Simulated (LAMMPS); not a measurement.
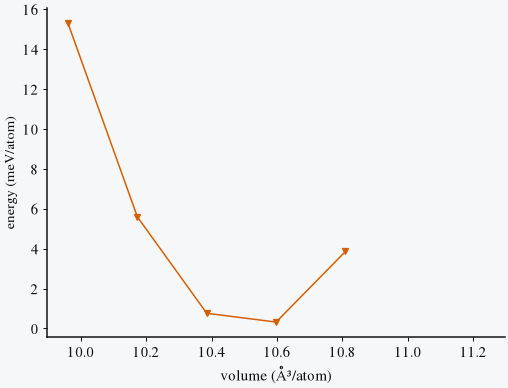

The picture above shows the energy against volume for Ni, space group Im-3m (No. 229).

Starting cell:
```yaml
crystal:
  lattice:
    - [-1.38372, 1.38372, 1.38372]
    - [1.38372, -1.38372, 1.38372]
    - [1.38372, 1.38372, -1.38372]
  atoms:
    - { symbol: Ni, position: [0.00000, 0.00000, 0.00000] }
```

How it was computed, with LAMMPS 22 Jul 2025 update 4: interatomic potential or force field; energies at scaled volumes of the given cell, shape and fractions fixed unless a setting frees them, counted from the fit's minimum, third-order Birch-Murnaghan fit.

method MEAM; potentials Ni.meam.

The points at volume 11.02 Å³/atom and 11.23 Å³/atom are left out of the plot. What values does the calculation give there?

```tsv
volume (Å³/atom)	energy (meV/atom)
11.02	10.96
11.23	21.29
```

The LAMMPS run behind this needed 0.1 s on one thread of Arm Neoverse V1. Launch command: `lmp -in in.lammps -log none -nocite`. The host was shared with other jobs, which can slow a run.
